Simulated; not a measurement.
# GeSe: convergence and level of theory in optics, part 2 of 2

Aim: to see which settings the spectrum of GeSe depends on, and what each costs.

DFT, PBE, plane-wave PAW, default files, scalar-relativistic, independent-particle optical response without local fields.

So far. Step 4 (Biaxial strain, x -2.0 %, y -2.0 %): The static polarisability goes from 9.23 to 10.0 Å, the least direct gap goes from 1.20 to 1.10 eV, the onset goes from 1.20 to 1.10 eV and the strongest peak goes from 2.27 to 2.59 eV, at about the same cost. Step 5 (Coarser mesh, 6×6×1): The static polarisability stays at 9.23 Å, the least direct gap goes from 1.20 to 1.59 eV, the onset goes from 1.20 to 1.59 eV and the strongest peak stays at 2.27 eV, in 41 % of the base run's time.

## Step 6: One more variant

In this try the input is made faulty on purpose, to show what that does.

input.yaml reads:

```yaml
crystal:
  lattice:
    - [4.2774054365, 0.0, 0.0]
    - [0.0, 3.974045809, 0.0]
    - [0.0, 0.0, 17.6]
  atoms:
    - { symbol: Se, position: [-0.0112734127, 0.0, 0.4260244538] }
    - { symbol: Se, position: [0.4887265873, 0.5, 0.5739755462] }
    - { symbol: Ge, position: [0.9022734127, 0.0, 0.5687436234] }
    - { symbol: Ge, position: [0.4022734127, 0.5, 0.4312563766] }
kpoints:
  mp_grid: { grid: [6, 7, 1] }
scf:
  occupations: { method: fixed }
  max_iter: 60
hamiltonian:
  xc: pbe
  pseudopotentials: { kind: paw }
output:
  optics:
    e_range: [0, 15]
    de: 0.05
    sigma: 0.1
    nscf_kmesh: { grid: [12, 12, 1] }
    bands: { spectra_wanted_up_to: 15 }
    scissors: -12.0
```

Started as:

```sh
$ dft run input.yaml --threads 4 --pin off --max-ram 8192MiB --backend cpu --events-out ev --progress --plain --runs-dir out
```

Numbers of over 12 decimals in the logs are rounded to 6 here.

Log:

```text
Engine: dft, aarch64-unknown-linux-gnu
Pseudopotentials: kind: paw
Pseudopotential: Se, paw, valence charge 16, recommended cutoff 420 eV (normal), Se.paw
Pseudopotential: Ge, paw, valence charge 14, recommended cutoff 420 eV (normal), Ge.paw
Functional definition: PBE
  parameter kappa = 0.804
  parameter beta = 0.066725
  exchange = pbe_x(kappa = kappa, mu = beta*pi^2/3)
  correlation = pbe_c(beta = beta)
Crystal: 4 atoms, lattice volume = 299.175 Å³
Basis set: ecut = 420 eV, 5837 PW (Γ)
Bands: 36, of which v1, the nominal top of the filled ones, is band 30 counted from 1 (29 counted from 0)
Symmetry: 4 space group operations
Space group: Pmn21 (ITA 31), of the structure as read, at distance tolerance 6.7e-5 Å
k-points: 16 of 42 (time reversal used)
Non-local potential: Se, projectors of the file, l = 0: 2, l = 1: 2, l = 2: 3, l = 3: 1
Non-local potential: Ge, projectors of the file, l = 0: 2, l = 1: 2, l = 2: 3, l = 3: 1
PAW form: soft (Blöchl's): semilocal exchange-correlation on the pseudo side does not see the compensation charge
PAW one-centre angular grid: Se, 590 points (default); XC on 64 Gauss nodes
PAW one-centre angular grid: Ge, 590 points (default); XC on 64 Gauss nodes
Initial density: superposition of atomic densities (neutral atoms: chi_scale 0, normalization atom), corrected by the library's trained network
Initial wavefunctions: pseudopotential atomic-orbital guess
Functional: x = pbe(κ = 0.804, μ = 0.219515), c = pbe(β = 0.066725)
SCF iter   1: F=—  HF=-19528.939996 eV  |F-HF|=—  |Δ(HF+E_count)|=         —  Δρ=1.31e-3  dr2=2.15e-2  ethr=1.77e-3  ⟨swp⟩=4.9  Hψ=1923  notcnv=0  defer=59
preconditioner: auto → Resta (q_TF=auto, 2.087 Å⁻¹)  ε∞=2.2  [insulator: Δε(μ)=1.352 eV  Ē_g=8.881 eV  n_scr=42 (ndim 8)  ℏωp=9.6 eV  f_vac=0.646  ε∞_Penn≈2.2  vacuum switching on, ρ_ref=5.7e-3 e/Å³]
SCF iter   2: F=—  HF=-19528.934120 eV  |F-HF|=—  |Δ(HF+E_count)|=   5.88e-3  Δρ=6.14e-4  dr2=3.15e-3  ethr=3.58e-5  ⟨swp⟩=2.2  Hψ=874  notcnv=0  defer=64
SCF iter   3: F=—  HF=-19528.933992 eV  |F-HF|=—  |Δ(HF+E_count)|=   1.28e-4  Δρ=2.11e-4  dr2=4.15e-4  ethr=5.24e-6  ⟨swp⟩=2.6  Hψ=839  notcnv=0  defer=64
SCF iter   4: F=—  HF=-19528.934141 eV  |F-HF|=—  |Δ(HF+E_count)|=   1.48e-4  Δρ=8.44e-5  dr2=3.16e-5  ethr=6.92e-7  ⟨swp⟩=2.0  Hψ=1049  notcnv=0  defer=64
SCF iter   5: F=—  HF=-19528.934136 eV  |F-HF|=—  |Δ(HF+E_count)|=   4.37e-6  Δρ=3.26e-5  dr2=3.72e-6  ethr=5.27e-8  ⟨swp⟩=2.0  Hψ=1029  notcnv=0  defer=40
SCF iter   6: F=—  HF=-19528.934156 eV  |F-HF|=—  |Δ(HF+E_count)|=   1.95e-5  Δρ=1.10e-5  dr2=4.16e-7  ethr=6.20e-9  ⟨swp⟩=2.0  Hψ=682  notcnv=0  defer=33
SCF iter   7: F=—  HF=-19528.934156 eV  |F-HF|=—  |Δ(HF+E_count)|=   4.65e-8  Δρ=2.48e-6  dr2=1.44e-8  ethr=6.94e-10  ⟨swp⟩=2.0  Hψ=869  notcnv=0  defer=33
SCF iter   8: F=—  HF=-19528.934156 eV  |F-HF|=—  |Δ(HF+E_count)|=   4.43e-8  Δρ=8.99e-7  dr2=1.25e-9  ethr=2.40e-11  ⟨swp⟩=2.1  Hψ=1031  notcnv=0  defer=33
SCF iter   9: F=—  HF=-19528.934156 eV  |F-HF|=—  |Δ(HF+E_count)|=   1.83e-8  Δρ=2.44e-7  dr2=1.09e-10  ethr=2.08e-12  ⟨swp⟩=2.0  Hψ=869  notcnv=0  defer=33
SCF iter  10: F=-19528.934156 eV  HF=-19528.934156 eV  |F-HF|=6.18e-11  |Δ(HF+E_count)|=  9.46e-10  Δρ=3.02e-8  dr2=2.91e-12  ethr=1.00e-12  ⟨swp⟩=10.2  Hψ=2594  notcnv=0
SCF 1 converged in 10 iterations: F = -19528.934156 eV  dr2 = 2.91e-12
[...]
NSCF: frozen V_eff on 49 k-points
WARN: output.optics: the band pass at 186 bands failed: optics analysis refused: output.optics.scissors = -12 eV cannot be applied: the least direct gap is 1.195105 eV, at k = (0.416667, 0.000000, 0.000000) in fractional coordinates (k-point 35, solve channel 0, both counted from 0), and the shift would move that transition to zero photon energy or below. Give a shift above -1.195105 eV, or none. The run goes on with spectra that are summed over 36 bands without it; where that sum gives spectra that were to be completed, the notice optics_band_completion says what they give
NSCF: frozen V_eff on 49 k-points
WARN: output.optics: not made: optics analysis refused: output.optics.scissors = -12 eV cannot be applied: the least direct gap is 1.195105 eV, at k = (0.416667, 0.000000, 0.000000) in fractional coordinates (k-point 35, solve channel 0, both counted from 0), and the shift would move that transition to zero photon energy or below. Give a shift above -1.195105 eV, or none. The run goes on to what it still can, and will not end as completed
SCF converged after 10 iterations
Free energy (F): -19528.934156 eV
Harris-Foulkes:  -19528.934156 eV  (|F-HF|=6.18e-11)
Internal energy: -19528.934156 eV  (E = F + TS)
E sigma→0 (E₀):  -19528.934156 eV
Fermi energy:    -0.670054 eV
--- Per-component energies (eV) ---
  E_band       = -1583.015468
  E_kinetic    = 453.652539
  E_local      = -39957.585992  (includes V_loc(G=0)·N_el)
  E_nonlocal   = -363.465107
  E_hartree    = 19388.028105
  E_xc         = -357.898610
  E_vxc        = -322.719412  (∫ρ·V_xc dr)
  E_paw        = -7851.977497  (= ΣΔE_a)
  E_vpaw       = -168.953008  (= ΣTr[D̂ρ^β])
  E_aug_tail   = -0.000609  (compensation charges beyond the density's cutoff)
  E_ewald      = 9160.313016
  E_smearing   = -0.000000  (= −TS)
  E_closure    = -0.000000  (closes the sum)
  Σ components = -19528.934156   (vs F -19528.934156, Δ=0.00e0)
--- Band table (eV; the first three rows and the last of 16) ---
  k-point 0: bands = [... 26 lower, -3.7087, -2.3291, -2.3261, -1.2556, 1.1158, 2.2848, 2.9355, 3.5624, ... 2 higher]
  k-point 1: bands = [... 26 lower, -3.5504, -2.4693, -1.8672, -1.3181, 1.1491, 2.4997, 2.7955, 2.9097, ... 2 higher]
  k-point 2: bands = [... 26 lower, -3.1562, -2.3710, -1.5621, -1.2834, 1.2428, 1.3594, 1.8474, 2.5858, ... 2 higher]
  k-point 15: bands = [... 26 lower, -4.0309, -4.0309, -2.3112, -2.3112, 2.6678, 2.6678, 4.5473, 4.5473, ... 2 higher]
Error: optics analysis refused: output.optics.scissors = -12 eV cannot be applied: the least direct gap is 1.195105 eV, at k = (0.416667, 0.000000, 0.000000) in fractional coordinates (k-point 35, solve channel 0, both counted from 0), and the shift would move that transition to zero photon energy or below. Give a shift above -1.195105 eV, or none
```

The job ended after 2.2 min (4 threads of Arm Neoverse V2, shared host; peak memory 2.3 GiB).

In the SCF lines HF is the Harris–Foulkes energy and dr2 the Hartree energy of the density residual, in eV; the loop may stop once dr2 is under the threshold and the program's other checks hold. Hψ counts applications of the Hamiltonian.

The run ended with an error after its SCF cycle had converged; no result of it is taken.

The program's message: “Error: optics analysis refused: output.optics.scissors = -12 eV cannot be applied: the least direct gap is 1.195105 eV, at k = (0.416667, 0.000000, 0.000000) in fractional coordinates (k-point 35, sol …”

The fault put into the input: a negative scissors shift larger than the direct gap (output.optics.scissors = -12.0).

The cure is to go back to the base run's input.

## Step 7: Second-order susceptibility

The static χ(2) follows from first-order wave functions by the 2n+1 theorem, local fields included.

This step: DFT, PBE, plane-wave PAW, default files, scalar-relativistic, static second-order response by perturbation theory.

input.yaml reads:

```yaml
crystal:
  lattice:
    - [4.2774054365, 0.0, 0.0]
    - [0.0, 3.974045809, 0.0]
    - [0.0, 0.0, 17.6]
  atoms:
    - { symbol: Se, position: [-0.0112734127, 0.0, 0.4260244538] }
    - { symbol: Se, position: [0.4887265873, 0.5, 0.5739755462] }
    - { symbol: Ge, position: [0.9022734127, 0.0, 0.5687436234] }
    - { symbol: Ge, position: [0.4022734127, 0.5, 0.4312563766] }
  periodic: [true, true, false]
kpoints:
  mp_grid: { grid: [6, 7, 1] }
scf:
  occupations: { method: fixed }
hamiltonian:
  xc: pbe
  pseudopotentials: { kind: paw }
dielectric:
  raman: true
```

Log:

```text
Warning: crystal.periodic: the lattice vector that does not repeat stood 0.000° off the slab's normal, 17.600 Å along it as the deck builds it. The run solves the slab on a vector along the normal, 29.008 Å long, with every atom where it was (on the deck's vector they left 15.00 Å outside them, and the widest stretch free of ions among them is 2.42 Å). A fractional position that the run reports is one of the run's ce [...]
Warning: crystal.symmetry: narrowed to the stabiliser of the run's FFT grids — unitary ops 4 → 2. A dielectric: run reduces its k-points by its symmetry operations and, unless it solves one direction alone, fills in the field directions that it does not solve by them, which is exact only for operations that map its FFT grids onto themselves: under any other, a row that it fills in would bear another direction's share of the grids' error, or an atom's Born charges a like atom's. Excluded: 2 operations. The run can therefore solve more perturbations, solve them on more k-points, or both, and cost more. [rest of the remark cut]
crystal.periodic: the lattice vector that does not repeat stood 0.000° off the slab's normal, 17.600 Å along it as the deck builds it. The run solves the slab on a vector along the normal, 29.008 Å long, with every atom where it was (on the deck's vector they left 15.00 Å outside them, and the widest stretch free of ions among them is 2.42 Å). A fractional position that the run reports is one of the run's cell, which [...]
Engine: dft, aarch64-unknown-linux-gnu
Pseudopotentials: kind: paw
Pseudopotential: Se, paw, valence charge 16, recommended cutoff 420 eV (normal), Se.paw
Pseudopotential: Ge, paw, valence charge 14, recommended cutoff 420 eV (normal), Ge.paw
Functional definition: PBE
  parameter kappa = 0.804
  parameter beta = 0.066725
  exchange = pbe_x(kappa = kappa, mu = beta*pi^2/3)
  correlation = pbe_c(beta = beta)
Crystal: 4 atoms, lattice volume = 493.093 Å³
Basis set: ecut = 420 eV, 9639 PW (Γ), exchange–correlation on 60×54×400 points (8 copies of the dense FFT grid, shifted against one another)
Bands: 36, of which v1, the nominal top of the filled ones, is band 30 counted from 1 (29 counted from 0)
Symmetry: 4 space group operations
k-points: 22 of 42 (irreducible under 1 space group operation, time reversal used)
Non-local potential: Se, projectors of the file, l = 0: 2, l = 1: 2, l = 2: 3, l = 3: 1
Non-local potential: Ge, projectors of the file, l = 0: 2, l = 1: 2, l = 2: 3, l = 3: 1
PAW form: soft (Blöchl's): semilocal exchange-correlation on the pseudo side does not see the compensation charge
PAW one-centre angular grid: Se, 590 points (default); XC on 64 Gauss nodes
PAW one-centre angular grid: Ge, 590 points (default); XC on 64 Gauss nodes
Initial density: superposition of atomic densities (neutral atoms: chi_scale 0, normalization atom), corrected by the library's trained network
Initial wavefunctions: pseudopotential atomic-orbital guess
Functional: x = pbe(κ = 0.804, μ = 0.219515), c = pbe(β = 0.066725)
SCF iter   1: F=—  HF=-19528.942333 eV  |F-HF|=—  |Δ(HF+E_count)|=         —  Δρ=1.02e-3  dr2=2.21e-2  ethr=1.77e-3  ⟨swp⟩=6.4  Hψ=2901  notcnv=0  defer=87
preconditioner: auto → Resta (q_TF=auto, 1.921 Å⁻¹)  ε∞=1.7  [insulator: Δε(μ)=1.352 eV  Ē_g=8.909 eV  n_scr=60 (ndim 8)  ℏωp=7.5 eV  f_vac=0.772  ε∞_Penn≈1.7  vacuum switching on, ρ_ref=5.8e-3 e/Å³]
SCF iter   2: F=—  HF=-19528.934035 eV  |F-HF|=—  |Δ(HF+E_count)|=   8.30e-3  Δρ=4.94e-4  dr2=2.32e-3  ethr=3.68e-5  ⟨swp⟩=4.5  Hψ=1845  notcnv=0  defer=88
SCF iter   3: F=—  HF=-19528.934061 eV  |F-HF|=—  |Δ(HF+E_count)|=   2.66e-5  Δρ=1.78e-4  dr2=4.68e-4  ethr=3.86e-6  ⟨swp⟩=2.4  Hψ=984  notcnv=0  defer=88
SCF iter   4: F=—  HF=-19528.934188 eV  |F-HF|=—  |Δ(HF+E_count)|=   1.26e-4  Δρ=5.37e-5  dr2=1.87e-5  ethr=7.79e-7  ⟨swp⟩=3.0  Hψ=1151  notcnv=0  defer=88
SCF iter   5: F=—  HF=-19528.934197 eV  |F-HF|=—  |Δ(HF+E_count)|=   9.68e-6  Δρ=2.80e-5  dr2=4.54e-6  ethr=3.12e-8  ⟨swp⟩=3.6  Hψ=1703  notcnv=0  defer=88
SCF iter   6: F=—  HF=-19528.934187 eV  |F-HF|=—  |Δ(HF+E_count)|=   1.06e-5  Δρ=6.26e-6  dr2=3.00e-7  ethr=7.57e-9  ⟨swp⟩=3.5  Hψ=1667  notcnv=0  defer=88
SCF iter   7: F=—  HF=-19528.934187 eV  |F-HF|=—  |Δ(HF+E_count)|=   1.51e-7  Δρ=1.51e-6  dr2=8.75e-9  ethr=5.00e-10  ⟨swp⟩=2.9  Hψ=1292  notcnv=0  defer=87
SCF iter   8: F=—  HF=-19528.934187 eV  |F-HF|=—  |Δ(HF+E_count)|=   1.26e-9  Δρ=5.78e-7  dr2=1.01e-9  ethr=1.46e-11  ⟨swp⟩=3.5  Hψ=1648  notcnv=0  defer=87
SCF iter   9: F=-19528.934187 eV  HF=-19528.934187 eV  |F-HF|=8.80e-10  |Δ(HF+E_count)|=   1.33e-8  Δρ=1.39e-7  dr2=6.11e-11  ethr=1.00e-12  ⟨swp⟩=15.9  Hψ=4701  notcnv=0
SCF 1 converged in 9 iterations: F = -19528.934187 eV  dr2 = 6.11e-11
[...]
NSCF: frozen V_eff on 2 k-points
DFPT response loops at Γ: preconditioner auto → none (the input reference at scf.mixing.eps_inf says where Resta's filter doesn't serve); β = 0.50; Broyden in place of MSR1
── the response to a field inside a basis, on 14×16×2 k-points: an SCF that follows is theirs, and a resumed run solves both again ──
Bands: 31, of which v1, the nominal top of the filled ones, is band 30 counted from 1 (29 counted from 0)
k-points: 112 of 448 (irreducible under 2 space group operations, time reversal used)
[...]
Eigensolver: Dense (112 Hₖ)
[...]
SCF 1 converged in 7 iterations: F = -19528.904693 eV  dr2 = 1.45e-11
DFPT response loops at Γ: mixed as the last ones told, above
DFPT response loops at Γ: mixed as the last ones told, above
```

It took 25 min on 4 threads; peak memory 3.6 GiB.

The run was cut off at the time limit after its SCF cycle had converged; no result of it is taken.

## Step 8: Functional PBEsol

The cell stays as it is, so only the potential changes with the functional.

This step: DFT, PBEsol, plane-wave PAW, default files, scalar-relativistic, independent-particle optical response without local fields.

Edit input.yaml of step 7 so:

```diff
@@ -10,3 +10,2 @@
     - { symbol: Ge, position: [0.4022734127, 0.5, 0.4312563766] }
-  periodic: [true, true, false]
 kpoints:
@@ -16,5 +15,10 @@
 hamiltonian:
-  xc: pbe
+  xc: pbesol
   pseudopotentials: { kind: paw }
-dielectric:
-  raman: true
+output:
+  optics:
+    e_range: [0, 15]
+    de: 0.05
+    sigma: 0.1
+    nscf_kmesh: { grid: [12, 12, 1] }
+    bands: { spectra_wanted_up_to: 15 }
```

Log:

```text
[...]
Crystal: 4 atoms, lattice volume = 299.175 Å³
Basis set: ecut = 420 eV, 5837 PW (Γ)
Bands: 36, of which v1, the nominal top of the filled ones, is band 30 counted from 1 (29 counted from 0)
[...]
k-points: 16 of 42 (time reversal used)
[...]
SCF 1 converged in 10 iterations: F = -19356.010583 eV  dr2 = 4.95e-12
[...]
SCF converged after 10 iterations
Free energy (F): -19356.010583 eV
[...]
Fermi energy:    -0.760192 eV
[...]
(head of the table of spectra)
# eps_inf(xx yy zz) = 7.894354 8.410106 3.400282
# eps_inf_bands = all
# eps_inf_summed_bands(xx yy zz) = 7.875379 8.391219 3.381670
# eps_inf_completed(xx yy zz) = 7.894354 8.410106 3.400282
# k_sum = mesh_cells
# eps2_relative_error = 0.0010
# eps_inf_relative_error = 0.0038
# f_sum_n_eff(xx yy zz) = 21.098536 21.119848 21.161657 of n_electrons = 60.000000
# f_sum_n_eff_momentum_only(xx yy zz) = 20.550352 20.582522 20.572209
# n_bands = 94
# n_bands_set_by = photon_energy
# valid_up_to_ev = 20.293787
# evaluated_top_ev = 71.000000
# all_electron_strengths = true
# band_completion = completed
# lanczos_steps = 6
# wanted_up_to_ev = 15.000000
# change_inside_cells = 0.0005 (estimated)
```

Run time: 1.7 min. Hardware: 4 threads; peak memory 1.9 GiB; 6.8 min of CPU time.

Read-outs, printed or worked out from the files:

* static polarisability along x: 9.656 Å
* onset (0.5 % absorbance, or the direct gap if higher): 1.164 eV
* strongest absorbance peak: 2.215 eV
* peak absorbance: 27.10 %
* least direct gap on the mesh: 1.164 eV
* bands summed: 94
* spectra valid up to: 20.29 eV
* program's estimate of the k-sum error in Im epsilon: 0.1 %
* electrons in the f-sum: 21.10

The absorbance of the free sheet, E ∥ x has structure finer than the step of the table below, so its rows give means over 1 eV, whole bins alone (the curve runs from 0 to 15 eV). Peaks (eV: height): base run 2.2: 26.6, 3.6: 17.2, 8.2: 11.4; functional PBEsol 2.2: 27.0, 3.6: 17.2, 8.0: 13.4.

The runs together, line E ∥ x. Table of absorbance of the free sheet, E ∥ x by photon energy; means over each step:

```csv
photon energy (eV),base run (%),functional PBEsol (%)
1,1.63,1.81
2,13.0,14.1
3,16.9,16.5
4,13.1,12.8
5,8.36,8.28
6,5.75,5.78
7,5.02,4.89
8,8.11,8.56
9,7.63,7.29
10,5.27,5.14
11,4.57,4.39
12,3.33,3.23
13,2.64,2.56
14,2.22,2.18
```

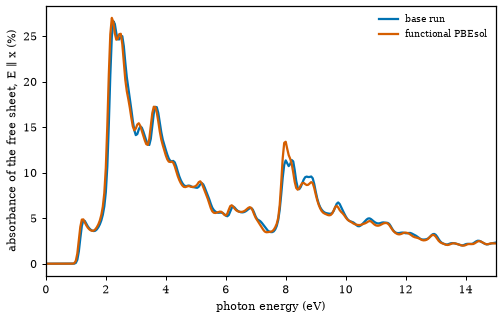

Absorbance of the free sheet, E ∥ x, plotted against photon energy.

The static polarisability goes from 9.23 to 9.66 Å, the least direct gap goes from 1.20 to 1.16 eV, the onset goes from 1.20 to 1.16 eV and the strongest peak goes from 2.27 to 2.21 eV, at about the same cost.

## Step 9: The ladder

Missteps, static runs and runs along another axis are left out of this table.

Times are for 4 threads of Arm Neoverse V2, shared host. Results by setting:

```csv
no.,run,"onset (0.5 % absorbance, or the direct gap if higher) (eV)",static polarisability along x (Å),strongest absorbance peak (eV),time,memory (GiB)
1,spectrum,1.195,9.231,2.267,1.7 min,1.9
2,"biaxial strain, x -2.0 %, y -2.0 %",1.099,10.04,2.588,98 s,1.9
3,"coarser mesh, 6×6×1",1.589,9.228,2.269,42 s,1.5
4,functional PBEsol,1.164,9.656,2.215,1.7 min,1.9
```

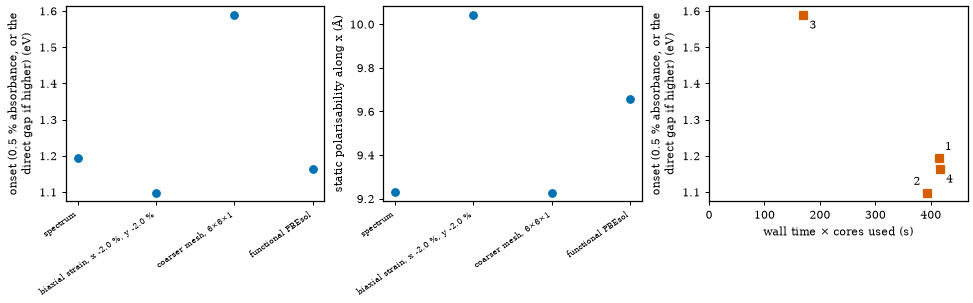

The series as plots; the last panel sets the first result against cost, with the runs numbered as in the table.

## Step 10: What came out

- static polarisability along x: 9.23 Å
- onset (0.5 % absorbance, or the direct gap if higher): 1.20 eV
- strongest absorbance peak: 2.27 eV
- peak absorbance: 26.8 %

What this shows: The static polarisability, missteps apart, moves most in “biaxial strain, x -2.0 %, y -2.0 %” (+9 %) and “functional PBEsol” (+5 %). It changes by under 1 % in “coarser mesh, 6×6×1”. Lines 0.1 eV wide carry a tail of absorption under the direct gap, past the threshold already at 1.05 eV. Across the runs of step 9 the onset (0.5 % absorbance, or the direct gap if higher) runs from 1.10 eV (biaxial strain, x -2.0 %, y -2.0 %) to 1.59 eV (coarser mesh, 6×6×1), while the wall time spans a factor of 2.5. Excitons and phonon-assisted transitions are missing, and so are local fields; PBE gaps are as a rule too small, which pulls the onset down and the polarisability up. In the base run ε includes the program's bounded estimate of what the bands above those summed add. In the base run the cell is 17.6 Å high, and the in-plane polarisability is (ε − 1) times that height over 4π; a run in another cell uses its own height. Besides steps told in other documents, this task had 2 steps that ran out of time; those not told in a step above aren't shown.

[Logs are printed without paths, hosts, clocks, repeated set-up lines and the standing remarks that a program may print on its own settings, such as how far it seeks lower states.]

[Hosts, paths, dates, database ids (printed as entryN), source tags and the programs' standing remarks are cut or masked in the printed files.]
